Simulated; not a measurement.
**H_i (bond centre, by O) (+1) in a 80-atom cell of LiTaO3 (R3c)**

Wanted: the geometry of H_i (bond centre, by O) at charge +1 in LiTaO3 (R3c), and the states that it brings. We take a cell of 80 host atoms with 1 H put in.

Calculated with an electronic-structure code; plane-wave PAW DFT, PBEsol; relaxation and single points of a defect supercell at fixed charge in a uniform background.

### Step 1. The structure

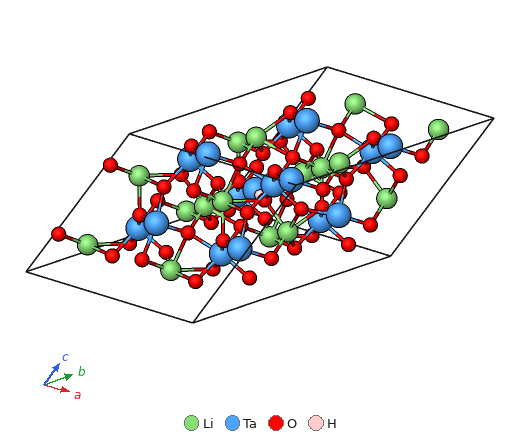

The starting structure, seen from a free direction (lithium green, tantalum blue, oxygen red, hydrogen pink). Some periodic images of atoms are drawn too.

The cell holds 81 atoms: 16 Li, 16 Ta, 48 O and 1 H. Cell: a = 10.934 Å, b = 10.934 Å, c = 10.934 Å, α = 56.1°, β = 56.1°, γ = 56.1°. It derives from LiTaO3 (space group R3c). Nearest the centre at fractional (0.592, 0.431, 0.528): H81 at 0.00 Å, O56 at 0.96 Å, Ta3 at 0.96 Å, O68 at 2.24 Å, O37 at 2.25 Å, O15 at 2.26 Å, O49 at 2.28 Å, Li51 at 2.51 Å. The cell carries charge +1.

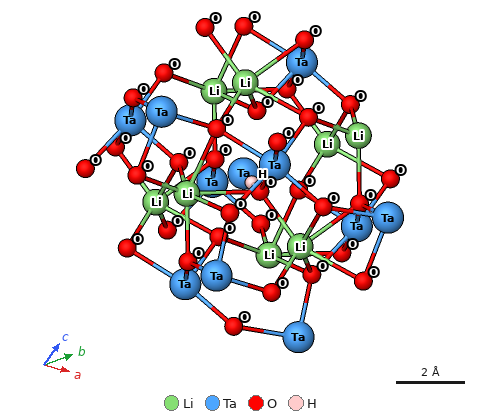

The atoms within 5 Å of the centre.

The host's dielectric constants go in as inputs: (5.06, 5.06, 5.17) for the electrons alone, (42.66, 42.66, 37.55) with the ions, from a response run on this crystal (DFPT, PBEsol) at that run's own cell.

The cell's shortest repeat is 10.3 Å.

### Step 2. Relaxation, PBEsol

Each atom starts 0.05 Å or so off its site in a random direction. Forces are taken at one point at (¼, ¼, ¼). The cell holds 1 electron fewer than the neutral one, with a uniform background that keeps it neutral on the whole.

qp1.relax/input.yaml

```yaml
crystal:
  lattice:
    - [5.13920616, 2.96712202, 9.18299694]
    - [-5.13920616, 2.96712202, 9.18299694]
    - [0.0, -5.93424415, 9.18299691]
  atoms:
    - { symbol: Li, position: [0.14120164, 0.14120164, 0.14120164] }
    - { symbol: Li, position: [0.39120164, 0.39120164, 0.39120164] }
    - { symbol: Ta, position: [0.49959563, 0.49959563, 0.49959563] }
    - { symbol: Ta, position: [0.24959563, 0.24959563, 0.24959563] }
    - { symbol: O, position: [0.43227095, 0.30853345, 0.11249782] }
    - { symbol: O, position: [0.18227095, 0.36249782, 0.05853345] }
    - { symbol: O, position: [0.36249782, 0.05853345, 0.18227095] }
    - { symbol: O, position: [0.05853345, 0.18227095, 0.36249782] }
    - { symbol: O, position: [0.11249782, 0.43227095, 0.30853345] }
    - { symbol: O, position: [0.30853345, 0.11249782, 0.43227095] }
    - { symbol: Li, position: [0.14120164, 0.14120164, 0.64120164] }
    - { symbol: Li, position: [0.39120164, 0.39120164, 0.89120164] }
    - { symbol: Ta, position: [0.49959563, 0.49959563, 0.99959563] }
    - { symbol: Ta, position: [0.24959563, 0.24959563, 0.74959563] }
    - { symbol: O, position: [0.43227095, 0.30853345, 0.61249782] }
    - { symbol: O, position: [0.18227095, 0.36249782, 0.55853345] }
    - { symbol: O, position: [0.36249782, 0.05853345, 0.68227095] }
    - { symbol: O, position: [0.05853345, 0.18227095, 0.86249782] }
    - { symbol: O, position: [0.11249782, 0.43227095, 0.80853345] }
    - { symbol: O, position: [0.30853345, 0.11249782, 0.93227095] }
    - { symbol: Li, position: [0.14120164, 0.64120164, 0.14120164] }
    - { symbol: Li, position: [0.39120164, 0.89120164, 0.39120164] }
    - { symbol: Ta, position: [0.49959563, 0.99959563, 0.49959563] }
    - { symbol: Ta, position: [0.24959563, 0.74959563, 0.24959563] }
    - { symbol: O, position: [0.43227095, 0.80853345, 0.11249782] }
    - { symbol: O, position: [0.18227095, 0.86249782, 0.05853345] }
    - { symbol: O, position: [0.36249782, 0.55853345, 0.18227095] }
    - { symbol: O, position: [0.05853345, 0.68227095, 0.36249782] }
    - { symbol: O, position: [0.11249782, 0.93227095, 0.30853345] }
    - { symbol: O, position: [0.30853345, 0.61249782, 0.43227095] }
    - { symbol: Li, position: [0.14120164, 0.64120164, 0.64120164] }
    - { symbol: Li, position: [0.39120164, 0.89120164, 0.89120164] }
    - { symbol: Ta, position: [0.49959563, 0.99959563, 0.99959563] }
    - { symbol: Ta, position: [0.24959563, 0.74959563, 0.74959563] }
    - { symbol: O, position: [0.43227095, 0.80853345, 0.61249782] }
    - { symbol: O, position: [0.18227095, 0.86249782, 0.55853345] }
    - { symbol: O, position: [0.36249782, 0.55853345, 0.68227095] }
    - { symbol: O, position: [0.05853345, 0.68227095, 0.86249782] }
    - { symbol: O, position: [0.11249782, 0.93227095, 0.80853345] }
    - { symbol: O, position: [0.30853345, 0.61249782, 0.93227095] }
    - { symbol: Li, position: [0.64120164, 0.14120164, 0.14120164] }
    - { symbol: Li, position: [0.89120164, 0.39120164, 0.39120164] }
    - { symbol: Ta, position: [0.99959563, 0.49959563, 0.49959563] }
    - { symbol: Ta, position: [0.74959563, 0.24959563, 0.24959563] }
    - { symbol: O, position: [0.93227095, 0.30853345, 0.11249782] }
    - { symbol: O, position: [0.68227095, 0.36249782, 0.05853345] }
    - { symbol: O, position: [0.86249782, 0.05853345, 0.18227095] }
    - { symbol: O, position: [0.55853345, 0.18227095, 0.36249782] }
    - { symbol: O, position: [0.61249782, 0.43227095, 0.30853345] }
    - { symbol: O, position: [0.80853345, 0.11249782, 0.43227095] }
    - { symbol: Li, position: [0.64120164, 0.14120164, 0.64120164] }
    - { symbol: Li, position: [0.89120164, 0.39120164, 0.89120164] }
    - { symbol: Ta, position: [0.99959563, 0.49959563, 0.99959563] }
    - { symbol: Ta, position: [0.74959563, 0.24959563, 0.74959563] }
    - { symbol: O, position: [0.93227095, 0.30853345, 0.61249782] }
    - { symbol: O, position: [0.68227095, 0.36249782, 0.55853345] }
    - { symbol: O, position: [0.86249782, 0.05853345, 0.68227095] }
    - { symbol: O, position: [0.55853345, 0.18227095, 0.86249782] }
    - { symbol: O, position: [0.61249782, 0.43227095, 0.80853345] }
    - { symbol: O, position: [0.80853345, 0.11249782, 0.93227095] }
    - { symbol: Li, position: [0.64120164, 0.64120164, 0.14120164] }
    - { symbol: Li, position: [0.89120164, 0.89120164, 0.39120164] }
    - { symbol: Ta, position: [0.99959563, 0.99959563, 0.49959563] }
    - { symbol: Ta, position: [0.74959563, 0.74959563, 0.24959563] }
    - { symbol: O, position: [0.93227095, 0.80853345, 0.11249782] }
    - { symbol: O, position: [0.68227095, 0.86249782, 0.05853345] }
    - { symbol: O, position: [0.86249782, 0.55853345, 0.18227095] }
    - { symbol: O, position: [0.55853345, 0.68227095, 0.36249782] }
    - { symbol: O, position: [0.61249782, 0.93227095, 0.30853345] }
    - { symbol: O, position: [0.80853345, 0.61249782, 0.43227095] }
    - { symbol: Li, position: [0.64120164, 0.64120164, 0.64120164] }
    - { symbol: Li, position: [0.89120164, 0.89120164, 0.89120164] }
    - { symbol: Ta, position: [0.99959563, 0.99959563, 0.99959563] }
    - { symbol: Ta, position: [0.74959563, 0.74959563, 0.74959563] }
    - { symbol: O, position: [0.93227095, 0.80853345, 0.61249782] }
    - { symbol: O, position: [0.68227095, 0.86249782, 0.55853345] }
    - { symbol: O, position: [0.86249782, 0.55853345, 0.68227095] }
    - { symbol: O, position: [0.55853345, 0.68227095, 0.86249782] }
    - { symbol: O, position: [0.61249782, 0.93227095, 0.80853345] }
    - { symbol: O, position: [0.80853345, 0.61249782, 0.93227095] }
    - { symbol: H, position: [0.591548, 0.430982, 0.528446] }
  host:
    repeats: [2, 2, 2]
    atoms:
      - { symbol: Li, position: [0.28240328, 0.28240328, 0.28240328] }
      - { symbol: Li, position: [0.78240328, 0.78240328, 0.78240328] }
      # ... 8 more atoms of the perfect host
total_charge: 1
basis:
  ecutwfc: 420
  xc_grid: 2
hamiltonian:
  xc: pbesol
kpoints:
  mp_grid: { grid: [1, 1, 1], shift: [0.25, 0.25, 0.25] }
scf:
  occupations: { method: fixed }
  max_iter: 80
output:
  forces: true
  charged_corrections:
    epsilon: [5.06, 5.06, 5.17]
    static_epsilon: [42.66, 42.66, 37.55]
    defect_position: [0.591548, 0.430982, 0.528446]
relax:
  f_tol: 0.02
  max_steps: 80
  random_displacement: { amplitude: 0.05, seed: 4004 }
checkpoint:
  write: "../qp1.relax.run"
  compress: false
  write_wavefunctions: true
  write_every: 100000
```

Started as:

```console
> dft run input.yaml --threads 4 --pin off --max-ram 7536MiB --backend cpu --events-out ev --progress --plain --runs-dir out
```

Numbers of over 12 decimals in the logs are rounded to 6 here.

The program printed:

```text
[... repeated set-up lines and file paths are left out, and long positions are rounded to six places ...]
Engine: dft, aarch64-unknown-linux-gnu
Pseudopotentials: kind: paw
Pseudopotential: Li, paw, valence charge 3, recommended cutoff 420 eV (normal), Li.paw
Pseudopotential: Ta, paw, valence charge 13, recommended cutoff 420 eV (normal), Ta.paw
Pseudopotential: O, paw, valence charge 6, recommended cutoff 420 eV (normal), O.paw
Pseudopotential: H, paw, valence charge 1, recommended cutoff 420 eV (normal), H.paw
Functional definition: PBEsol
  exchange = pbesol_x
  correlation = pbesol_c
Crystal: 81 atoms, lattice volume = 840.170 Å³
Basis set: ecut = 420 eV, 16399 PW (Γ), exchange–correlation on 150×150×150 points (8 copies of the dense FFT grid, shifted against one another)
Bands: 353, of which v1, the nominal top of the filled ones, is band 272 counted from 1 (271 counted from 0)
Symmetry: 1 space group operations
k-points: 1
Non-local potential: Li, projectors of the file, l = 0: 3, l = 1: 2, l = 2: 1
Non-local potential: Ta, projectors of the file, l = 0: 3, l = 1: 2, l = 2: 2, l = 3: 1
Non-local potential: O, projectors of the file, l = 0: 2, l = 1: 2, l = 2: 1
Non-local potential: H, projectors of the file, l = 0: 2, l = 1: 1
PAW form: soft (Blöchl's): semilocal exchange-correlation on the pseudo side does not see the compensation charge
PAW frozen core: Ta, regenerated for the run's functional, and the local potential with it (the file was generated under x = pbe(κ = 0.804, μ = 0.219515), c = pbe(β = 0.066725))
PAW frozen core: O, regenerated for the run's functional, and the local potential with it (the file was generated under x = pbe(κ = 0.804, μ = 0.219515), c = pbe(β = 0.066725))
PAW one-centre angular grid: Li, 110 points (default); XC on 64 Gauss nodes
PAW one-centre angular grid: Ta, 590 points (default); XC on 64 Gauss nodes
PAW one-centre angular grid: O, 110 points (default); XC on 64 Gauss nodes
PAW one-centre angular grid: H, 110 points (default); XC on 64 Gauss nodes
Initial density: superposition of atomic densities (neutral atoms scaled as one to the charged cell's electrons: chi_scale 0, normalization atom), corrected by the library's trained network
Initial wavefunctions: pseudopotential atomic-orbital guess
Functional: x = pbesol(κ = 0.804, μ = 0.123457), c = pbesol(β = 0.046)
SCF iter   1: F=—  HF=-187178.915162 eV  |F-HF|=—  |Δ(HF+E_count)|=         —  Δρ=1.71e-2  dr2=2.79e0  ethr=1.77e-3  ⟨swp⟩=5.0  Hψ=1074  notcnv=0  defer=79
preconditioner: auto → Resta (q_TF=auto, 2.538 Å⁻¹)  ε∞=5.1  [insulator: Δε(μ)=2.957 eV  Ē_g=12.450 eV  n_scr=222 (ndim 8)  ℏωp=25.1 eV  f_vac=0.019  ε∞_Penn≈5.1]
SCF iter   2: F=—  HF=-187178.308283 eV  |F-HF|=—  |Δ(HF+E_count)|=   6.07e-1  Δρ=5.58e-3  dr2=2.70e-1  ethr=5.13e-4  ⟨swp⟩=3.0  Hψ=559  notcnv=0  defer=79
SCF iter   3: F=—  HF=-187178.259478 eV  |F-HF|=—  |Δ(HF+E_count)|=   4.88e-2  Δρ=2.54e-3  dr2=6.67e-2  ethr=4.97e-5  ⟨swp⟩=3.0  Hψ=476  notcnv=0  defer=79
SCF iter   4: F=—  HF=-187178.246492 eV  |F-HF|=—  |Δ(HF+E_count)|=   1.30e-2  Δρ=1.23e-3  dr2=2.00e-2  ethr=1.23e-5  ⟨swp⟩=3.0  Hψ=607  notcnv=0  defer=79
SCF iter   5: F=—  HF=-187178.242315 eV  |F-HF|=—  |Δ(HF+E_count)|=   4.18e-3  Δρ=4.91e-4  dr2=3.03e-3  ethr=3.68e-6  ⟨swp⟩=3.0  Hψ=476  notcnv=0  defer=79
SCF iter   6: F=—  HF=-187178.241764 eV  |F-HF|=—  |Δ(HF+E_count)|=   5.51e-4  Δρ=1.42e-4  dr2=2.24e-4  ethr=5.58e-7  ⟨swp⟩=2.0  Hψ=546  notcnv=0  defer=79
SCF iter   7: F=—  HF=-187178.241765 eV  |F-HF|=—  |Δ(HF+E_count)|=   1.18e-6  Δρ=6.53e-5  dr2=3.40e-5  ethr=4.12e-8  ⟨swp⟩=2.0  Hψ=534  notcnv=0  defer=79
SCF iter   8: F=-187178.241761 eV  HF=-187178.241764 eV  |F-HF|=2.89e-6  |Δ(HF+E_count)|=   7.87e-7  Δρ=2.84e-5  dr2=7.06e-6  ethr=1.84e-9  ⟨swp⟩=4.0  Hψ=1092  notcnv=0
SCF 1 converged in 8 iterations: F = -187178.241761 eV  dr2 = 7.06e-6
  greatest PAW one-centre occupation: 1.000 electrons in one spin orbital (limit 2), on the Ta atom at site 52 (counted from 0), in its partial waves of l = 0
relax step   1: F+E_penalty+E_count = -187178.24176136 eV  Δ(F+E_penalty+E_count) = +0.000e0 eV  max|allowed force component| = 5.002e1 eV/Å  Δτ_max = 0.0000 Å  (8 SCF iters, dr2 threshold 1.00e-5 eV, accepted)
[... the SCF cycles and remarks between the steps are left out from here to the last step ...]
relax step   2: F+E_penalty+E_count = -187190.40458712 eV  Δ(F+E_penalty+E_count) = -1.216e1 eV  max|allowed force component| = 1.271e1 eV/Å  Δτ_max = 0.1980 Å  (7 SCF iters, dr2 threshold 1.00e-4 eV, accepted)
relax step   3: F+E_penalty+E_count = -187192.89153613 eV  Δ(F+E_penalty+E_count) = -2.487e0 eV  max|allowed force component| = 5.136e0 eV/Å  Δτ_max = 0.1645 Å  (6 SCF iters, dr2 threshold 1.00e-4 eV, accepted)
relax step   4: F+E_penalty+E_count = -187194.03763605 eV  Δ(F+E_penalty+E_count) = -1.146e0 eV  max|allowed force component| = 8.120e-1 eV/Å  Δτ_max = 0.1949 Å  (6 SCF iters, dr2 threshold 1.00e-4 eV, accepted)
relax step   5: F+E_penalty+E_count = -187194.31244521 eV  Δ(F+E_penalty+E_count) = -2.748e-1 eV  max|allowed force component| = 9.186e-1 eV/Å  Δτ_max = 0.1954 Å  (6 SCF iters, dr2 threshold 4.12e-5 eV, accepted)
relax step   6: F+E_penalty+E_count = -187194.52195697 eV  Δ(F+E_penalty+E_count) = -2.095e-1 eV  max|allowed force component| = 1.429e0 eV/Å  Δτ_max = 0.2000 Å  (6 SCF iters, dr2 threshold 5.27e-5 eV, accepted)
relax step   7: F+E_penalty+E_count = -187194.80023846 eV  Δ(F+E_penalty+E_count) = -2.783e-1 eV  max|allowed force component| = 1.980e0 eV/Å  Δτ_max = 0.1949 Å  (6 SCF iters, dr2 threshold 1.00e-4 eV, accepted)
relax step   8: F+E_penalty+E_count = -187195.14921647 eV  Δ(F+E_penalty+E_count) = -3.490e-1 eV  max|allowed force component| = 2.392e0 eV/Å  Δτ_max = 0.1955 Å  (6 SCF iters, dr2 threshold 1.00e-4 eV, accepted)
relax step   9: F+E_penalty+E_count = -187195.49620958 eV  Δ(F+E_penalty+E_count) = -3.470e-1 eV  max|allowed force component| = 1.986e0 eV/Å  Δτ_max = 0.2000 Å  (6 SCF iters, dr2 threshold 1.00e-4 eV, accepted)
relax step  10: F+E_penalty+E_count = -187195.84190821 eV  Δ(F+E_penalty+E_count) = -3.457e-1 eV  max|allowed force component| = 1.131e0 eV/Å  Δτ_max = 0.1940 Å  (6 SCF iters, dr2 threshold 1.00e-4 eV, accepted)
relax step  11: F+E_penalty+E_count = -187196.08748567 eV  Δ(F+E_penalty+E_count) = -2.456e-1 eV  max|allowed force component| = 5.318e-1 eV/Å  Δτ_max = 0.2000 Å  (6 SCF iters, dr2 threshold 1.00e-4 eV, accepted)
relax step  12: F+E_penalty+E_count = -187196.18766124 eV  Δ(F+E_penalty+E_count) = -1.002e-1 eV  max|allowed force component| = 4.820e-1 eV/Å  Δτ_max = 0.1824 Å  (6 SCF iters, dr2 threshold 6.25e-5 eV, accepted)
relax step  13: F+E_penalty+E_count = -187196.19910590 eV  Δ(F+E_penalty+E_count) = -1.144e-2 eV  max|allowed force component| = 2.705e-1 eV/Å  Δτ_max = 0.1170 Å  (6 SCF iters, dr2 threshold 5.14e-5 eV, accepted)
relax step  14: F+E_penalty+E_count = -187196.22219146 eV  Δ(F+E_penalty+E_count) = -2.309e-2 eV  max|allowed force component| = 1.568e-1 eV/Å  Δτ_max = 0.0463 Å  (5 SCF iters, dr2 threshold 2.30e-5 eV, accepted)
relax step  15: F+E_penalty+E_count = -187196.22012687 eV  Δ(F+E_penalty+E_count) = +2.065e-3 eV  max|allowed force component| = 9.653e-2 eV/Å  Δτ_max = 0.0962 Å  (6 SCF iters, dr2 threshold 7.74e-6 eV, rejected (line search))
relax step  16: F+E_penalty+E_count = -187196.22609090 eV  Δ(F+E_penalty+E_count) = -3.899e-3 eV  max|allowed force component| = 2.739e-2 eV/Å  Δτ_max = 0.0184 Å  (8 SCF iters, accepted)
SCF iter   1: F=—  HF=-187196.226511 eV  |F-HF|=—  |Δ(HF+E_count)|=         —  Δρ=2.86e-4  dr2=4.07e-4  ethr=7.04e-7  ⟨swp⟩=4.0  Hψ=632  notcnv=0  defer=79
SCF iter   2: F=—  HF=-187196.226450 eV  |F-HF|=—  |Δ(HF+E_count)|=   6.13e-5  Δρ=1.52e-4  dr2=1.02e-4  ethr=7.48e-8  ⟨swp⟩=2.0  Hψ=469  notcnv=0  defer=76
SCF iter   3: F=—  HF=-187196.226450 eV  |F-HF|=—  |Δ(HF+E_count)|=   2.38e-7  Δρ=6.89e-5  dr2=3.74e-5  ethr=1.87e-8  ⟨swp⟩=2.0  Hψ=517  notcnv=0  defer=76
SCF iter   4: F=—  HF=-187196.226528 eV  |F-HF|=—  |Δ(HF+E_count)|=   7.83e-5  Δρ=1.37e-5  dr2=1.63e-6  ethr=6.88e-9  ⟨swp⟩=2.0  Hψ=430  notcnv=0  defer=76
SCF iter   5: F=—  HF=-187196.226528 eV  |F-HF|=—  |Δ(HF+E_count)|=   2.06e-8  Δρ=5.33e-6  dr2=2.18e-7  ethr=3.00e-10  ⟨swp⟩=2.0  Hψ=532  notcnv=0  defer=76
SCF iter   6: F=-187196.226528 eV  HF=-187196.226528 eV  |F-HF|=6.01e-8  |Δ(HF+E_count)|=   2.07e-8  Δρ=3.44e-6  dr2=8.61e-8  ethr=1.84e-11  ⟨swp⟩=5.0  Hψ=1048  notcnv=0
SCF 17 converged in 6 iterations: F = -187196.226528 eV  dr2 = 8.61e-8
relax step  17: F+E_penalty+E_count = -187196.22652800 eV  Δ(F+E_penalty+E_count) = -4.371e-4 eV  max|allowed force component| = 1.043e-2 eV/Å  Δτ_max = 0.0074 Å  (6 SCF iters, accepted)
NSCF: frozen V_eff on 1 k-points
the band table was solved once a step of the walk had ended and its energy, with any forces and stress, was formed, with the checks that follow a solve (1509 applications of the Hamiltonian). They found nothing against the state; [...]
SCF converged after 6 iterations
Free energy (F): -187196.226528 eV
Harris-Foulkes:  -187196.226528 eV  (|F-HF|=6.01e-8)
Internal energy: -187196.226528 eV  (E = F + TS)
E sigma→0 (E₀):  -187196.226528 eV
Fermi energy:    7.667777 eV
--- Per-component energies (eV) ---
  E_band       = -4715.084172
  E_kinetic    = 14574.835426
  E_local      = -31731.840478  (includes V_loc(G=0)·N_el)
  E_nonlocal   = 2061.971581
  E_hartree    = 11047.701089
  E_xc         = -7133.755763
  E_vxc        = -7961.994168  (∫ρ·V_xc dr)
  E_paw        = -139995.767930  (= ΣΔE_a)
  E_vpaw       = -3753.580198  (= ΣTr[D̂ρ^β])
  E_aug_tail   = 0.119838  (compensation charges beyond the density's cutoff)
  E_ewald      = -36024.602455
  E_core_change = 5.112163  (= ΣΔE_core)
  E_smearing   = -0.000000  (= −TS)
  E_closure    = -0.000000  (closes the sum)
  E_deformation_potential = 18.199990  (in the stress; not in F)
  Σ components = -187196.226528   (vs F -187196.226528, Δ=0.00e0)
--- Forces (eV/Å), atoms counted from 1 ---
  atom   1  Li     0.00109043    -0.00045134     0.00089259
  atom   2  Li    -0.00018892     0.00050831    -0.00086065
  atom   3  Ta     0.00565853     0.00584615    -0.00089745
  [... 11 atoms left out ...]
  atom  15  O     -0.00159303     0.00144159     0.00312498
  [... 21 atoms left out ...]
  atom  37  O     -0.00073699    -0.00150654    -0.00036430
  [... 4 atoms left out ...]
  atom  42  Li    -0.00216435    -0.00397568     0.00148269
  [... 6 atoms left out ...]
  atom  49  O     -0.00309605    -0.00370099    -0.00016119
  [... 1 atom left out ...]
  atom  51  Li     0.00347995    -0.00098525     0.00076770
  [... 2 atoms left out ...]
  atom  54  Ta     0.00117675     0.00092524    -0.00024172
  [... 1 atom left out ...]
  atom  56  O     -0.00786905    -0.00559842    -0.00928647
  [... 11 atoms left out ...]
  atom  68  O     -0.00277380    -0.00242447    -0.00193262
  [... 12 atoms left out ...]
  atom  81  H      0.00101681     0.00324668     0.00424077
  max |Σ_I F_I| component: 5.34e-5 eV/Å
--- Charged-cell corrections in eV (Makov–Payne, q = +1.000 e, ε = [42.660, 42.660, 37.550]) ---
  F (periodic)     = -187196.226528  (uncorrected; the corrections below are reported, never added to it)
  E_corr1          = +0.053693  (monopole, q²α_M/2ε̄L, of the cell on which ε is isotropic)
  F Makov-Payne    = -187196.172835  (F + E_corr1; no measured alignment; for a localised charge, not one spread in a band: unchecked)
  no potential alignment in this run, which stands beside a crystal: run the host's input off dft write-host-input, and read the two finished runs by dft place-levels (neither reads a slab, a wire or a sheet, whose cell leaves a vacuum)
--- Band table (eV) ---
  k-point 0: bands = ["-59.2678", "-59.2330", "-59.1941", "-59.1868", [... 345 left out ...] "18.0504", "18.0870", "18.1354", "18.1718"]
--- Relaxed structure (17 steps of the walk, 16 accepted, 0 SCFs on fresh bases) ---
  F+E_penalty+E_count = -187196.22652800 eV   max|allowed force component| = 1.043e-2 eV/Å
  atoms:
    - { symbol: Li, position: [0.139485, 0.141174, 0.142186] }
    - { symbol: Li, position: [0.388839, 0.386166, 0.385455] }
    - { symbol: Ta, position: [0.480781, 0.511067, 0.495334] }
    [... 11 atoms left out ...]
    - { symbol: O, position: [0.436060, 0.306515, 0.614968] }
    [... 21 atoms left out ...]
    - { symbol: O, position: [0.358497, 0.559515, 0.682656] }
    [... 4 atoms left out ...]
    - { symbol: Li, position: [0.910624, 0.384276, 0.369063] }
    [... 6 atoms left out ...]
    - { symbol: O, position: [0.608269, 0.431953, 0.310945] }
    [... 1 atom left out ...]
    - { symbol: Li, position: [0.639404, 0.129872, 0.643857] }
    [... 2 atoms left out ...]
    - { symbol: Ta, position: [0.750861, 0.243157, 0.758385] }
    [... 1 atom left out ...]
    - { symbol: O, position: [0.686784, 0.390373, 0.547184] }
    [... 11 atoms left out ...]
    - { symbol: O, position: [0.554095, 0.683047, 0.361127] }
    [... 12 atoms left out ...]
    - { symbol: H, position: [0.713129, 0.483668, 0.514255] }
```

It took 4.2 min on 4 threads of Arm Neoverse V1, shared host; peak memory 2 GiB; 16 min of CPU time.

(Part 1 of 2 ends here.)

[Logs are printed without paths, hosts, clocks, repeated set-up lines and the standing remarks that a program may print on its own settings, such as how far it seeks lower states.]

[Hosts, paths, dates, database ids (printed as entryN), source tags and the programs' standing remarks are cut or masked in the printed files.]

[A defect's name tells the site on which it was built; relaxed atoms can leave that site.]

[For some hosts the program warned that the k-mesh of the response run may be too coarse for force constants and the static dielectric constant; such warnings are not shown here.]
